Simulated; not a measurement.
CH7AlFN: geometry relaxation (part 1 of 2)

System: CH7AlFN.
Method: RKS PBE0-D4/def2-SVP.

The input holds or restrains some coordinates. Figures and captions count atoms from 1; the log counts them from 0 in places.

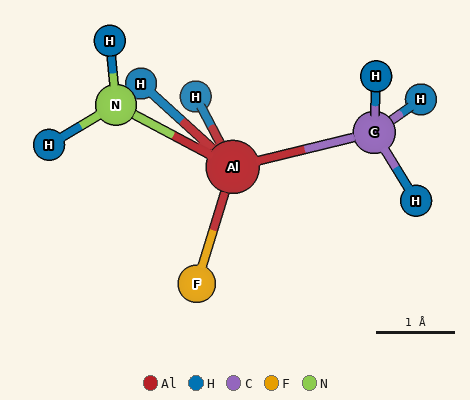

The input geometry (ball-and-stick view, seen at a tilt). Sticks mark near contacts. Bond lengths as drawn: Al–C 1.98 Å, Al–F 1.66 Å, Al–H 1.76 to 1.81 Å, Al–N 1.86 Å, C–H 1.09 Å and H–N 1.01 Å.

**Key numbers**

- outcome: converged under the restraints of the input
- total energy: −11941.9166 eV
- mean-field energy: −11941.7742 eV
- dispersion energy: −0.1424 eV
- SCF solution under orbital rotations: stable
- largest force (length of the vector) at the end, held atoms and coordinates included: 1.003 eV/Å
- dipole moment: 3.26 D
- hardware: 4 threads of Intel Xeon @ 2.70GHz, 180 GiB of memory available, shared host
- wall time: 21 s (CPU time 65 s)
- peak memory: 0.21 GiB

**Input**
```yaml
crystal:
  periodic: [false, false, false]
  atoms:
    - {symbol: Al, position_ang: [-0.523900, -0.140600, -0.104800]}
    - {symbol: H, position_ang: [-1.071300, 1.477900, 0.497000]}
    - {symbol: C, position_ang: [0.727700, 0.015600, -1.626900]}
    - {symbol: F, position_ang: [-2.007900, -0.869500, -0.206600]}
    - {symbol: H, position_ang: [-0.645100, 0.916100, 1.293100]}
    - {symbol: N, position_ang: [0.057300, -0.371800, 1.649800]}
    - {symbol: H, position_ang: [0.647800, 0.981400, -2.135000]}
    - {symbol: H, position_ang: [1.776200, -0.087000, -1.334900]}
    - {symbol: H, position_ang: [0.537100, -0.745300, -2.390200]}
    - {symbol: H, position_ang: [-0.476400, -0.931100, 2.307300]}
    - {symbol: H, position_ang: [0.978500, -0.245700, 2.051100]}
basis:
  gaussian: {orbitals: def2-SVP}
hamiltonian: {xc: pbe0, dispersion: d4}
relax: {f_tol: 0.04, max_steps: 150, escape_saddle: false, constraints: [{distance: [0, 5]}, {distance: [1, 4]}, {distance: [0, 1]}, {distance: [4, 5]}]}
```

Launch command:
```bash
dft run in.yaml --threads 4 --pin off --events-out ev --progress --plain --max-ram 9574MiB
```

**What the program printed**
```
Functional definition: PBE0
  name "PBE0"
  cite "Adamo & Barone, J. Chem. Phys. 110, 6158 (1999) doi:10.1063/1.478522"
  cite "Perdew, Burke & Ernzerhof, Phys. Rev. Lett. 77, 3865 (1996) doi:10.1103/PhysRevLett.77.3865"
  parent pbe
  parameter a = 0.25
  parameter kappa = 0.804
  parameter beta = 0.06672455060314922
  exchange = (1 - a)*pbe_x(kappa = kappa, mu = beta*pi^2/3) + a*exact_x
  correlation = pbe_c(beta = beta)
1010 factors; integrals over basis functions are off by at most 3.3e-4 eV
mean field evaluation 1: about -11931.5561 eV, gradient 7.0e1 eV
mean field evaluation 2: about -11922.5671 eV, gradient 9.3e1 eV
mean field evaluation 4: about -11941.6378 eV, gradient 4.0e0 eV
mean field evaluation 8: about -11941.6907 eV, gradient 2.2e-1 eV
mean field -11941.69075306 eV, -438.8490408063 hartree, gradient 3.7e-5 eV, S^2 0.000000; 0 other end points of the search recorded, 0 dependent functions left out
the calculation of the forces begins
reference -11941.69078406 eV, -438.8490419456 hartree; 21, 21 occupied and 74, 74 virtual orbitals, 1010 factors
relax step   1: F+E_penalty+E_count = -11941.83145063 eV  Δ(F+E_penalty+E_count) = +0.000e0 eV  max|allowed force component| = 7.461e-1 eV/Å  Δτ_max = 0.0000 Å  (25 SCF iters, accepted)
  distance Al 0 - N 5 held at 1.862758 Å   reaction = -3.7789e-1 eV/Å
  distance H 1 - H 4 held at 1.063504 Å   reaction = +1.0709e0 eV/Å
  distance Al 0 - H 1 held at 1.811450 Å   reaction = -2.9983e-1 eV/Å
  distance H 4 - N 5 held at 1.509731 Å   reaction = +4.2387e-1 eV/Å
these checks for a lower state are left out or cut short: starts, cluster_reference, orbital_swaps, neighbouring_geometries, increment
1010 factors; integrals over basis functions are off by at most 3.9e-4 eV
mean field evaluation 16: about -11941.7009 eV, gradient 3.6e0 eV
mean field -11941.74311182 eV, -438.8509649553 hartree, gradient 6.1e-6 eV, S^2 0.000000; 0 other end points of the search recorded, 0 dependent functions left out
[... from here on the field's lines of each further geometry are left out, up to the last ...]
relax step   2: F+E_penalty+E_count = -11941.88467918 eV  Δ(F+E_penalty+E_count) = -5.323e-2 eV  max|allowed force component| = 3.915e-1 eV/Å  Δτ_max = 0.0885 Å  (27 SCF iters, accepted)
relax step   3: F+E_penalty+E_count = -11941.89406194 eV  Δ(F+E_penalty+E_count) = -9.383e-3 eV  max|allowed force component| = 1.336e-1 eV/Å  Δτ_max = 0.0527 Å  (28 SCF iters, accepted)
relax step   4: F+E_penalty+E_count = -11941.89815165 eV  Δ(F+E_penalty+E_count) = -4.090e-3 eV  max|allowed force component| = 1.695e-1 eV/Å  Δτ_max = 0.0530 Å  (27 SCF iters, accepted)
relax step   5: F+E_penalty+E_count = -11941.90083647 eV  Δ(F+E_penalty+E_count) = -2.685e-3 eV  max|allowed force component| = 1.322e-1 eV/Å  Δτ_max = 0.0361 Å  (27 SCF iters, accepted)
relax step   6: F+E_penalty+E_count = -11941.90422311 eV  Δ(F+E_penalty+E_count) = -3.387e-3 eV  max|allowed force component| = 1.546e-1 eV/Å  Δτ_max = 0.1014 Å  (27 SCF iters, accepted)
relax step   7: F+E_penalty+E_count = -11941.90625267 eV  Δ(F+E_penalty+E_count) = -2.030e-3 eV  max|allowed force component| = 1.564e-1 eV/Å  Δτ_max = 0.0569 Å  (28 SCF iters, accepted)
relax step   8: F+E_penalty+E_count = -11941.90876094 eV  Δ(F+E_penalty+E_count) = -2.508e-3 eV  max|allowed force component| = 1.804e-1 eV/Å  Δτ_max = 0.0840 Å  (27 SCF iters, accepted)
relax step   9: F+E_penalty+E_count = -11941.91131838 eV  Δ(F+E_penalty+E_count) = -2.557e-3 eV  max|allowed force component| = 1.483e-1 eV/Å  Δτ_max = 0.0583 Å  (28 SCF iters, accepted)
relax step  10: F+E_penalty+E_count = -11941.91349293 eV  Δ(F+E_penalty+E_count) = -2.175e-3 eV  max|allowed force component| = 1.537e-1 eV/Å  Δτ_max = 0.0900 Å  (27 SCF iters, accepted)
relax step  11: F+E_penalty+E_count = -11941.91476712 eV  Δ(F+E_penalty+E_count) = -1.274e-3 eV  max|allowed force component| = 1.347e-1 eV/Å  Δτ_max = 0.0504 Å  (28 SCF iters, accepted)
relax step  12: F+E_penalty+E_count = -11941.91395413 eV  Δ(F+E_penalty+E_count) = +8.130e-4 eV  max|allowed force component| = 7.104e-2 eV/Å  Δτ_max = 0.0639 Å  (27 SCF iters, rejected (line search))
the calculation of the forces begins
reference -11941.77417329 eV, -438.8521064432 hartree; 21, 21 occupied and 74, 74 virtual orbitals, 1010 factors
relax step  13: F+E_penalty+E_count = -11941.91652795 eV  Δ(F+E_penalty+E_count) = -1.761e-3 eV  max|allowed force component| = 3.924e-2 eV/Å  Δτ_max = 0.0308 Å  (28 SCF iters, accepted)
```

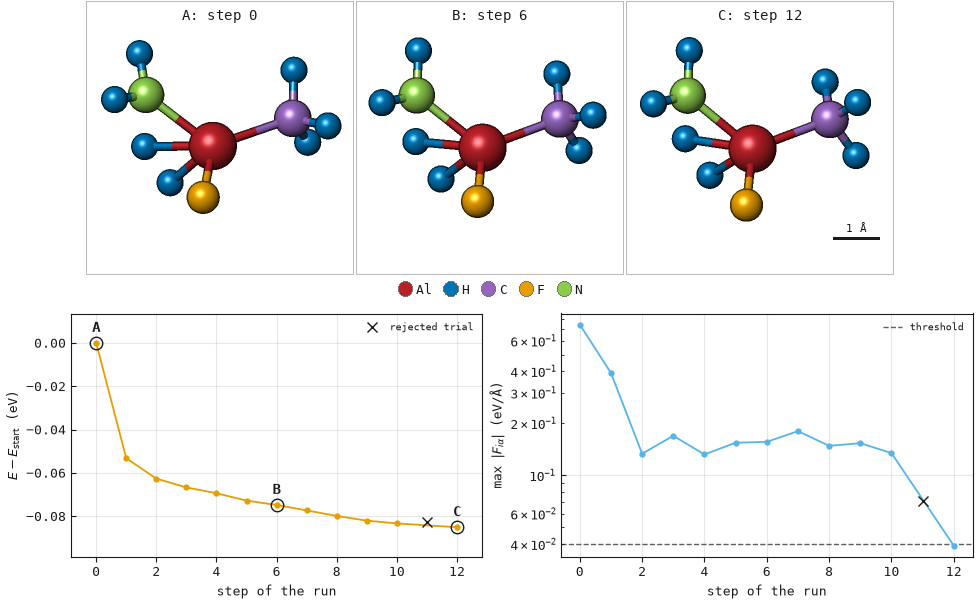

Frames of the restrained relaxation (ball-and-stick view, seen at a tilt) above the curves, on which the letters mark them (the first geometry is step 0 here and step 1 in the log).

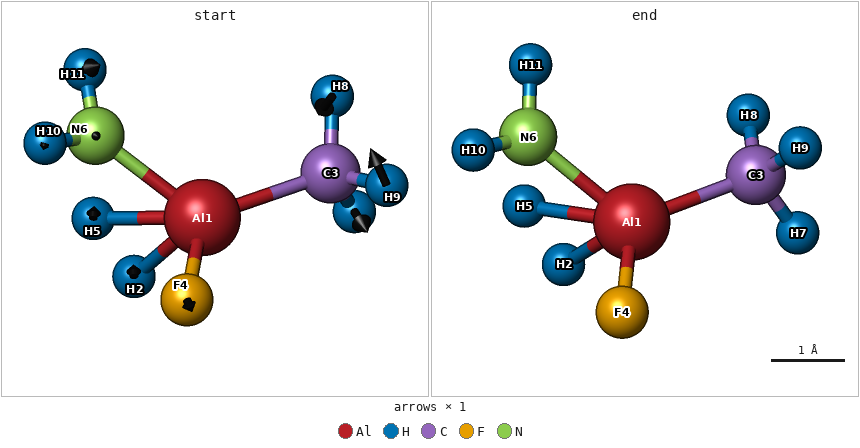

Before (left) and after (right) the restrained relaxation, at one scale (ball-and-stick view, seen at a tilt). The black arrows give the displacements, at true length. Over 12 geometry steps the energy falls by 0.085 eV. Largest force component: 0.75 eV/Å at the start, 0.039 eV/Å at the end. The line search rejected the trial step at point 11 (counted from 0) and went back. H8 moves most after the best rigid fit: 0.59 Å. Largest moves by element: H 0.59 Å, F 0.20 Å, N 0.08 Å, C 0.07 Å, Al 0.06 Å. Distances before and after: Al1–H5 1.757 → 1.807 Å, Al1–C3 1.977 → 1.940 Å, Al1–F4 1.656 → 1.677 Å, C3–H7 1.094 → 1.103 Å. Among the angles that change: F4–Al1–H5 104.6° → 113.2°, C3–Al1–H5 127.5° → 120.4°, H2–Al1–F4 98.2° → 104.0°. (Atoms are counted from 1 in the order of the input.)

```
  distance Al 0 - N 5 held at 1.862758 Å   reaction = -3.3202e-1 eV/Å
  distance H 1 - H 4 held at 1.063504 Å   reaction = +1.0466e0 eV/Å
  distance Al 0 - H 1 held at 1.811450 Å   reaction = -2.3168e-1 eV/Å
  distance H 4 - N 5 held at 1.509731 Å   reaction = +4.9954e-1 eV/Å
1010 factors; integrals over basis functions are off by at most 4.0e-4 eV
mean field -11941.77414267 eV, -438.8521053178 hartree, gradient 6.6e-6 eV, S^2 0.000000; 1 other end points of the search recorded, 0 dependent functions left out
the calculation of the forces begins
reference -11941.77417329 eV, -438.8521064432 hartree; 21, 21 occupied and 74, 74 virtual orbitals, 1010 factors
Total energy: -11941.91655858 eV, -438.8573390059 hartree
Atom 0 at    -0.579445    -0.110868    -0.116614 Å, force    -0.079478    -0.161945    -0.388501 eV/Å
Atom 1 at    -0.876609     1.545678     0.553388 Å, force     0.392262    -0.365410     0.847963 eV/Å
Atom 2 at     0.692040     0.042251    -1.573959 Å, force     0.024498     0.001291    -0.030961 eV/Å
Atom 3 at    -2.117770    -0.743635    -0.331712 Å, force     0.012887     0.012101    -0.004298 eV/Å
Atom 4 at    -0.445569     0.962269     1.331127 Å, force    -0.279064     0.103556    -0.667279 eV/Å
Atom 5 at     0.028875    -0.443109     1.612383 Å, force    -0.037405     0.407049     0.215409 eV/Å
Atom 6 at     0.300341     0.680192    -2.384587 Å, force     0.013642    -0.025881     0.028183 eV/Å
Atom 7 at     1.653222     0.476201    -1.248157 Å, force    -0.035919    -0.012764    -0.017607 eV/Å
Atom 8 at     0.908126    -0.946686    -2.015727 Å, force    -0.006391     0.039243     0.021750 eV/Å
Atom 9 at    -0.567712    -0.898332     2.300236 Å, force     0.001252     0.005926    -0.000382 eV/Å
Atom 10 at     1.004502    -0.563961     1.873522 Å, force    -0.006281    -0.003165    -0.004277 eV/Å
Dipole moment:     0.510212     0.005253     0.447449 e Å
```

**Trajectory as extended XYZ (Å, eV, eV/Å), 13 frames, from step=1 to step=13**
```
11
Properties=species:S:1:pos:R:3:forces:R:3 step=1 energy=-11941.83145
Al   -0.5239   -0.1406   -0.1048    0.7188  -0.0648  -0.7662
H    -1.0713    1.4779    0.4970    0.4907  -0.4479   0.8742
C     0.7277    0.0156   -1.6269   -0.4031   0.0246   0.4359
F    -2.0079   -0.8695   -0.2066   -0.5203  -0.3939  -0.1941
H    -0.6451    0.9161    1.2931   -0.1474   0.4820  -0.3904
N     0.0573   -0.3718    1.6498   -0.1906   0.3892   0.2184
H     0.6478    0.9814   -2.1350   -0.1102   0.2945  -0.0886
H     1.7762   -0.0870   -1.3349    0.2856  -0.0625   0.1999
H     0.5371   -0.7453   -2.3902   -0.1286  -0.2499  -0.1244
H    -0.4764   -0.9311    2.3073   -0.2602  -0.0951  -0.0176
H     0.9785   -0.2457    2.0511    0.2651   0.1239  -0.1471
11
Properties=species:S:1:pos:R:3:forces:R:3 step=2 energy=-11941.88468
Al   -0.5333   -0.1465   -0.1153    0.3249  -0.0606  -0.4201
H    -1.0079    1.4947    0.4871    0.2758  -0.3216   0.8542
C     0.7121    0.0238   -1.6100   -0.1436   0.0152   0.1341
F    -1.9922   -0.9418   -0.2551   -0.2606  -0.1278  -0.0899
H    -0.6118    0.9558    1.3140   -0.0759   0.0690  -0.7006
N     0.0472   -0.3625    1.6415   -0.1099   0.4167   0.4240
H     0.6130    0.9925   -2.1238   -0.0164   0.0396  -0.0159
H     1.7614   -0.0716   -1.2914    0.0530  -0.0003   0.0290
H     0.5213   -0.7598   -2.3596   -0.0065  -0.0448  -0.0260
H    -0.4979   -0.9197    2.2967   -0.0806  -0.0055  -0.0430
H     0.9880   -0.2650    2.0158    0.0398   0.0202  -0.1459
```
